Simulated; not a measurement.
**B2H4SSi: a short trajectory**

Aim: follow B2H4SSi for 50 steps with a Nosé-Hoover thermostat (1500 K) and see how far bonds stretch and how energy moves between motion and potential.

The runs use an electronic-structure code, Gaussian basis; PBE/6-31G*.

## 1. Structure used throughout

The structure was relaxed beforehand with PBE0-D4 in a triple-zeta def2 set.

8 atoms, charge 0, spin multiplicity 1.

Atoms are counted from 1 here; the program's logs count them from 0.

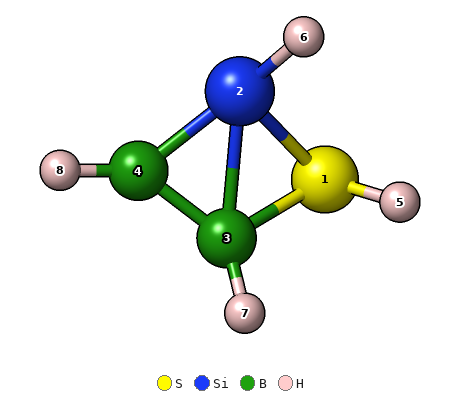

The geometry (sulfur yellow, silicon blue, boron green, hydrogen pink); atoms are numbered from 1 in the order of the file.

## 2. Dynamics

The input, in.yaml:

```yaml
crystal:
  periodic: [false, false, false]
  atoms:
    - {symbol: S, position_ang: [-0.749546, 0.626106, -1.343920]}
    - {symbol: Si, position_ang: [-0.727321, 0.444457, 0.860145]}
    - {symbol: B, position_ang: [0.525037, -0.583495, -0.565743]}
    - {symbol: B, position_ang: [-0.077138, -1.308994, 0.739102]}
    - {symbol: H, position_ang: [0.026943, 1.711375, -1.601376]}
    - {symbol: H, position_ang: [-0.657417, 1.818606, 1.436788]}
    - {symbol: H, position_ang: [1.594887, -0.591022, -1.094462]}
    - {symbol: H, position_ang: [0.156656, -2.174133, 1.513666]}
basis:
  gaussian: {orbitals: "6-31G*"}
hamiltonian: {xc: {name: PBE}}
md: {timestep: 2 fs, n_steps: 50, ensemble: nvt_nose_hoover, temperature: 1500, initial_velocities: maxwell_boltzmann, seed: 128}
```

Command:

```
dft run in.yaml --threads 2 --pin off --events-out ev --progress --plain --max-ram 4352MiB
```

The program printed:

```text
Functional definition: PBE
  name "PBE"
  cite "Perdew, Burke & Ernzerhof, Phys. Rev. Lett. 77, 3865 (1996) doi:10.1103/PhysRevLett.77.3865"
  parent pbe
  parameter kappa = 0.804
  parameter beta = 0.06672455060314922
  exchange = pbe_x(kappa = kappa, mu = beta*pi^2/3)
  correlation = pbe_c(beta = beta)
874 factors; their error is unknown
mean field evaluation 1: about -20109.4609 eV, gradient 4.6e1 eV
mean field evaluation 2: about -20054.3010 eV, gradient 1.1e2 eV
mean field evaluation 4: about -20116.9361 eV, gradient 8.1e0 eV
mean field evaluation 8: about -20117.1472 eV, gradient 1.8e-1 eV
mean field evaluation 16: about -20117.0673 eV, gradient 2.9e-4 eV
mean field -20117.06730061 eV, -739.2885874594 hartree, gradient 5.4e-5 eV, S^2 0.000000; 0 other end points of the search recorded, 0 dependent functions left out
the calculation of the forces begins
reference -20117.06733346 eV, -739.2885886667 hartree; 22, 22 occupied and 54, 54 virtual orbitals, 874 factors
md step     0: t =     0.00 fs  T =  1500.0 K  F+E_penalty+E_count = -20117.06730061 eV  E_kin = 1.163340 eV  conserved = -20115.90396062 eV  (27 SCF iters)
these checks for a lower state are left out or cut short: starts, cluster_reference, orbital_swaps, neighbouring_geometries, increment
874 factors; their error is unknown
mean field -20116.98793859 eV, -739.2856709590 hartree, gradient 2.5e-5 eV, S^2 0.000000; 0 other end points of the search recorded, 0 dependent functions left out
the calculation of the forces begins
reference -20116.98797176 eV, -739.2856721781 hartree; 22, 22 occupied and 54, 54 virtual orbitals, 874 factors
md step     1: t =     2.00 fs  T =  1420.7 K  F+E_penalty+E_count = -20116.98793859 eV  E_kin = 1.101819 eV  conserved = -20115.88612553 eV  (29 SCF iters)
these checks for a lower state are left out or cut short: starts, cluster_reference, orbital_swaps, neighbouring_geometries, increment
874 factors; their error is unknown
mean field evaluation 32: about -20116.7811 eV, gradient 1.8e-5 eV
mean field -20116.78105533 eV, -739.2780681393 hartree, gradient 1.8e-5 eV, S^2 0.000000; 0 other end points of the search recorded, 0 dependent functions left out
the calculation of the forces begins
reference -20116.78108903 eV, -739.2780693780 hartree; 22, 22 occupied and 54, 54 virtual orbitals, 874 factors
md step     2: t =     4.00 fs  T =  1169.6 K  F+E_penalty+E_count = -20116.78105533 eV  E_kin = 0.907072 eV  conserved = -20115.87404562 eV  (29 SCF iters)
[... from here on, the SCF cycles and remarks between the steps are left out ...]
md step     3: t =     6.00 fs  T =  1010.0 K  F+E_penalty+E_count = -20116.65439606 eV  E_kin = 0.783333 eV  conserved = -20115.87131597 eV  (30 SCF iters)
md step     4: t =     8.00 fs  T =   975.0 K  F+E_penalty+E_count = -20116.64177353 eV  E_kin = 0.756180 eV  conserved = -20115.88621727 eV  (29 SCF iters)
md step     5: t =    10.00 fs  T =   799.8 K  F+E_penalty+E_count = -20116.51597916 eV  E_kin = 0.620297 eV  conserved = -20115.89683259 eV  (29 SCF iters)
md step     6: t =    12.00 fs  T =   571.0 K  F+E_penalty+E_count = -20116.28426601 eV  E_kin = 0.442869 eV  conserved = -20115.84314976 eV  (30 SCF iters)
md step     7: t =    14.00 fs  T =   732.5 K  F+E_penalty+E_count = -20116.46416029 eV  E_kin = 0.568136 eV  conserved = -20115.89860510 eV  (30 SCF iters)
md step     8: t =    16.00 fs  T =   762.3 K  F+E_penalty+E_count = -20116.46919443 eV  E_kin = 0.591204 eV  conserved = -20115.88176025 eV  (30 SCF iters)
md step     9: t =    18.00 fs  T =   694.1 K  F+E_penalty+E_count = -20116.40082845 eV  E_kin = 0.538284 eV  conserved = -20115.86769809 eV  (31 SCF iters)
md step    10: t =    20.00 fs  T =   792.8 K  F+E_penalty+E_count = -20116.47995223 eV  E_kin = 0.614836 eV  conserved = -20115.87193649 eV  (30 SCF iters)
md step    11: t =    22.00 fs  T =   971.9 K  F+E_penalty+E_count = -20116.63831315 eV  E_kin = 0.753799 eV  conserved = -20115.89357599 eV  (30 SCF iters)
md step    12: t =    24.00 fs  T =   876.6 K  F+E_penalty+E_count = -20116.56225042 eV  E_kin = 0.679879 eV  conserved = -20115.89399833 eV  (29 SCF iters)
md step    13: t =    26.00 fs  T =   691.2 K  F+E_penalty+E_count = -20116.37781464 eV  E_kin = 0.536084 eV  conserved = -20115.85574484 eV  (29 SCF iters)
md step    14: t =    28.00 fs  T =   703.5 K  F+E_penalty+E_count = -20116.42763219 eV  E_kin = 0.545569 eV  conserved = -20115.89844506 eV  (30 SCF iters)
md step    15: t =    30.00 fs  T =   491.1 K  F+E_penalty+E_count = -20116.23295883 eV  E_kin = 0.380907 eV  conserved = -20115.87066715 eV  (31 SCF iters)
md step    16: t =    32.00 fs  T =   322.7 K  F+E_penalty+E_count = -20116.09110144 eV  E_kin = 0.250238 eV  conserved = -20115.86117428 eV  (30 SCF iters)
md step    17: t =    34.00 fs  T =   406.5 K  F+E_penalty+E_count = -20116.16342249 eV  E_kin = 0.315264 eV  conserved = -20115.87018533 eV  (29 SCF iters)
md step    18: t =    36.00 fs  T =   546.9 K  F+E_penalty+E_count = -20116.29658598 eV  E_kin = 0.424186 eV  conserved = -20115.89690136 eV  (30 SCF iters)
md step    19: t =    38.00 fs  T =   469.3 K  F+E_penalty+E_count = -20116.19334396 eV  E_kin = 0.363980 eV  conserved = -20115.85671402 eV  (29 SCF iters)
md step    20: t =    40.00 fs  T =   607.7 K  F+E_penalty+E_count = -20116.33547291 eV  E_kin = 0.471294 eV  conserved = -20115.89480300 eV  (30 SCF iters)
md step    21: t =    42.00 fs  T =   687.1 K  F+E_penalty+E_count = -20116.39011192 eV  E_kin = 0.532876 eV  conserved = -20115.89206184 eV  (29 SCF iters)
md step    22: t =    44.00 fs  T =   515.9 K  F+E_penalty+E_count = -20116.23225449 eV  E_kin = 0.400100 eV  conserved = -20115.87111078 eV  (30 SCF iters)
md step    23: t =    46.00 fs  T =   437.9 K  F+E_penalty+E_count = -20116.16604218 eV  E_kin = 0.339626 eV  conserved = -20115.86886640 eV  (29 SCF iters)
md step    24: t =    48.00 fs  T =   502.9 K  F+E_penalty+E_count = -20116.22816523 eV  E_kin = 0.390059 eV  conserved = -20115.88423796 eV  (31 SCF iters)
md step    25: t =    50.00 fs  T =   414.7 K  F+E_penalty+E_count = -20116.17034024 eV  E_kin = 0.321656 eV  conserved = -20115.89861892 eV  (29 SCF iters)
md step    26: t =    52.00 fs  T =   252.7 K  F+E_penalty+E_count = -20115.98229884 eV  E_kin = 0.195973 eV  conserved = -20115.83919275 eV  (30 SCF iters)
md step    27: t =    54.00 fs  T =   461.0 K  F+E_penalty+E_count = -20116.20093587 eV  E_kin = 0.357544 eV  conserved = -20115.89961393 eV  (30 SCF iters)
md step    28: t =    56.00 fs  T =   476.8 K  F+E_penalty+E_count = -20116.18319662 eV  E_kin = 0.369797 eV  conserved = -20115.87425493 eV  (28 SCF iters)
md step    29: t =    58.00 fs  T =   444.9 K  F+E_penalty+E_count = -20116.14121325 eV  E_kin = 0.345039 eV  conserved = -20115.86180767 eV  (30 SCF iters)
md step    30: t =    60.00 fs  T =   623.1 K  F+E_penalty+E_count = -20116.28069059 eV  E_kin = 0.483268 eV  conserved = -20115.86886403 eV  (30 SCF iters)
md step    31: t =    62.00 fs  T =   836.1 K  F+E_penalty+E_count = -20116.46864529 eV  E_kin = 0.648429 eV  conserved = -20115.89989964 eV  (30 SCF iters)
md step    32: t =    64.00 fs  T =   702.1 K  F+E_penalty+E_count = -20116.32074936 eV  E_kin = 0.544548 eV  conserved = -20115.86483638 eV  (29 SCF iters)
md step    33: t =    66.00 fs  T =   714.0 K  F+E_penalty+E_count = -20116.33527022 eV  E_kin = 0.553772 eV  conserved = -20115.87864570 eV  (29 SCF iters)
md step    34: t =    68.00 fs  T =   811.2 K  F+E_penalty+E_count = -20116.41445906 eV  E_kin = 0.629166 eV  conserved = -20115.89189451 eV  (29 SCF iters)
md step    35: t =    70.00 fs  T =   639.0 K  F+E_penalty+E_count = -20116.24499492 eV  E_kin = 0.495611 eV  conserved = -20115.86521807 eV  (30 SCF iters)
md step    36: t =    72.00 fs  T =   587.4 K  F+E_penalty+E_count = -20116.18950924 eV  E_kin = 0.455532 eV  conserved = -20115.85785567 eV  (30 SCF iters)
md step    37: t =    74.00 fs  T =   802.7 K  F+E_penalty+E_count = -20116.36466776 eV  E_kin = 0.622527 eV  conserved = -20115.87541025 eV  (30 SCF iters)
md step    38: t =    76.00 fs  T =   959.1 K  F+E_penalty+E_count = -20116.49749507 eV  E_kin = 0.743859 eV  conserved = -20115.89907432 eV  (30 SCF iters)
md step    39: t =    78.00 fs  T =   957.7 K  F+E_penalty+E_count = -20116.41787847 eV  E_kin = 0.742750 eV  conserved = -20115.83402547 eV  (29 SCF iters)
md step    40: t =    80.00 fs  T =  1301.4 K  F+E_penalty+E_count = -20116.73853799 eV  E_kin = 1.009283 eV  conserved = -20115.90422185 eV  (29 SCF iters)
md step    41: t =    82.00 fs  T =  1398.3 K  F+E_penalty+E_count = -20116.77009739 eV  E_kin = 1.084489 eV  conserved = -20115.87986664 eV  (29 SCF iters)
md step    42: t =    84.00 fs  T =  1285.4 K  F+E_penalty+E_count = -20116.64783132 eV  E_kin = 0.996939 eV  conserved = -20115.86433856 eV  (29 SCF iters)
md step    43: t =    86.00 fs  T =  1267.9 K  F+E_penalty+E_count = -20116.61941267 eV  E_kin = 0.983346 eV  conserved = -20115.86778594 eV  (30 SCF iters)
md step    44: t =    88.00 fs  T =  1311.2 K  F+E_penalty+E_count = -20116.64595977 eV  E_kin = 1.016931 eV  conserved = -20115.87921410 eV  (30 SCF iters)
md step    45: t =    90.00 fs  T =  1178.8 K  F+E_penalty+E_count = -20116.53805496 eV  E_kin = 0.914202 eV  conserved = -20115.89185181 eV  (29 SCF iters)
md step    46: t =    92.00 fs  T =   984.0 K  F+E_penalty+E_count = -20116.31081674 eV  E_kin = 0.763163 eV  conserved = -20115.83114397 eV  (30 SCF iters)
md step    47: t =    94.00 fs  T =  1200.4 K  F+E_penalty+E_count = -20116.52672418 eV  E_kin = 0.930969 eV  conserved = -20115.89493644 eV  (29 SCF iters)
md step    48: t =    96.00 fs  T =  1257.5 K  F+E_penalty+E_count = -20116.53004563 eV  E_kin = 0.975257 eV  conserved = -20115.87159741 eV  (30 SCF iters)
md step    49: t =    98.00 fs  T =  1204.8 K  F+E_penalty+E_count = -20116.46242702 eV  E_kin = 0.934404 eV  conserved = -20115.86240817 eV  (30 SCF iters)
these checks for a lower state are left out or cut short: starts, cluster_reference, orbital_swaps, neighbouring_geometries, increment
874 factors; their error is unknown
mean field -20116.48534756 eV, -739.2672010795 hartree, gradient 1.7e-5 eV, S^2 0.000000; 0 other end points of the search recorded, 0 dependent functions left out
the calculation of the forces begins
reference -20116.48538145 eV, -739.2672023249 hartree; 22, 22 occupied and 54, 54 virtual orbitals, 874 factors
874 factors; their error is unknown
mean field evaluation 416: about -20116.4420 eV, gradient 5.5e0 eV
mean field -20116.48534756 eV, -739.2672010795 hartree, gradient 1.7e-5 eV, S^2 0.000000; 1 other end points of the search recorded, 0 dependent functions left out
the calculation of the forces begins
reference -20116.48538145 eV, -739.2672023249 hartree; 22, 22 occupied and 54, 54 virtual orbitals, 874 factors
md step    50: t =   100.00 fs  T =  1260.1 K  F+E_penalty+E_count = -20116.48534756 eV  E_kin = 0.977294 eV  conserved = -20115.85993185 eV  (29 SCF iters)
Total energy: -20116.48538145 eV, -739.2672023249 hartree
Atom 0 at    -0.722200     0.684181    -1.366617 Å, force     0.853423     1.329118    -0.677693 eV/Å
Atom 1 at    -0.753430     0.412670     0.881968 Å, force    -0.131648     0.090055     0.241533 eV/Å
Atom 2 at     0.374256    -0.666270    -0.630888 Å, force     0.727637    -1.077482    -0.286806 eV/Å
Atom 3 at     0.088525    -1.288273     0.851703 Å, force    -0.670766     0.323733     0.388961 eV/Å
Atom 4 at     0.375338     1.681026    -1.839772 Å, force    -1.599131    -1.286740     0.799426 eV/Å
Atom 5 at    -1.025348     1.809027     1.371023 Å, force     0.207448     0.276793     0.193161 eV/Å
Atom 6 at     1.213442    -0.935079    -1.441537 Å, force     0.532326     0.011335     0.126393 eV/Å
Atom 7 at     0.255738    -2.086119     1.769835 Å, force     0.080710     0.333186    -0.784976 eV/Å
Dipole moment:    -0.018785     0.477102    -0.123358 e Å
```

Run time: 63 s. Hardware: 2 threads of Arm Neoverse V1, shared host.

## 3. The trajectory

One row in 4; energies are counted from the first frame:

| time (fs) | T (K) | potential (meV) | conserved (meV) | Si2–B3 (Å) |
| --- | --- | --- | --- | --- |
| 0.0 | 1500 | 0.0 | 0.00 | 2.158 |
| 8.0 | 975 | 425.5 | 17.74 | 2.250 |
| 16.0 | 762 | 598.1 | 22.20 | 2.322 |
| 24.0 | 877 | 505.1 | 9.96 | 2.340 |
| 32.0 | 323 | 976.2 | 42.79 | 2.334 |
| 40.0 | 608 | 731.8 | 9.16 | 2.354 |
| 48.0 | 503 | 839.1 | 19.72 | 2.407 |
| 56.0 | 477 | 884.1 | 29.71 | 2.474 |
| 64.0 | 702 | 746.6 | 39.12 | 2.524 |
| 72.0 | 587 | 877.8 | 46.11 | 2.530 |
| 80.0 | 1301 | 328.8 | -0.26 | 2.480 |
| 88.0 | 1311 | 421.3 | 24.75 | 2.366 |
| 96.0 | 1257 | 537.3 | 32.36 | 2.224 |

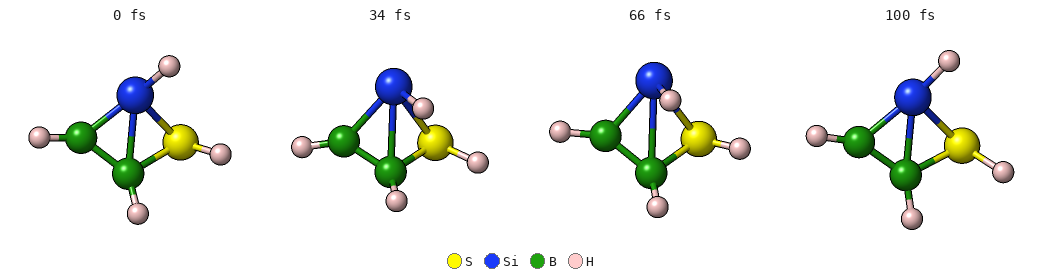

Four frames; sticks are those of the first frame.

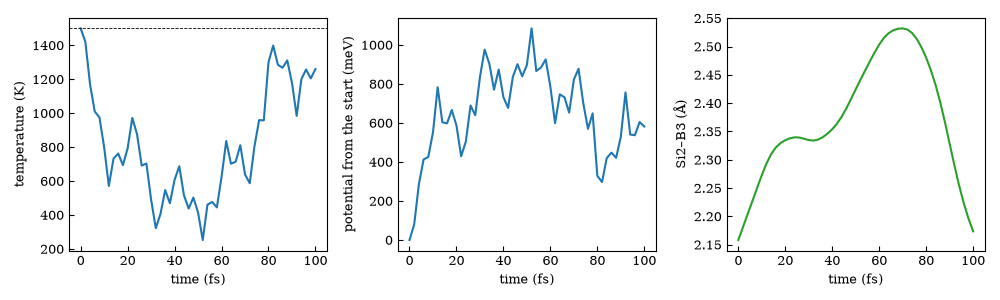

Temperature (the set value dashed), potential energy and the bond that swings most.

Positions (Å) and forces (eV/Å) at 100.0 fs:

```xyz
8

S    -0.722    0.684   -1.367    0.853    1.329   -0.678
Si   -0.753    0.413    0.882   -0.132    0.090    0.242
B     0.374   -0.666   -0.631    0.728   -1.077   -0.287
B     0.089   -1.288    0.852   -0.671    0.324    0.389
H     0.375    1.681   -1.840   -1.599   -1.287    0.799
H    -1.025    1.809    1.371    0.207    0.277    0.193
H     1.213   -0.935   -1.442    0.532    0.011    0.126
H     0.256   -2.086    1.770    0.081    0.333   -0.785
```

## 4. Summary of results

```
                              quantity                           value
                                length              50 steps of 2.0 fs
     temperature, first and last frame                    1500, 1260 K
              temperature, second half  mean 897 K, from 253 to 1398 K
                swing of the potential                        1085 meV
largest change of the conserved energy                       72.82 meV
                       range of Si2–B3                2.158 to 2.532 Å
```

The temperature starts at 1500 K and ranges from 253 to 1500 K; in so small a system it swings widely. The conserved energy moves by 72.82 meV, 6.7 % of the potential's swing. Si2–B3 swings most, by 0.37 Å; no bond breaks. A run of 100 fs gives no averages.
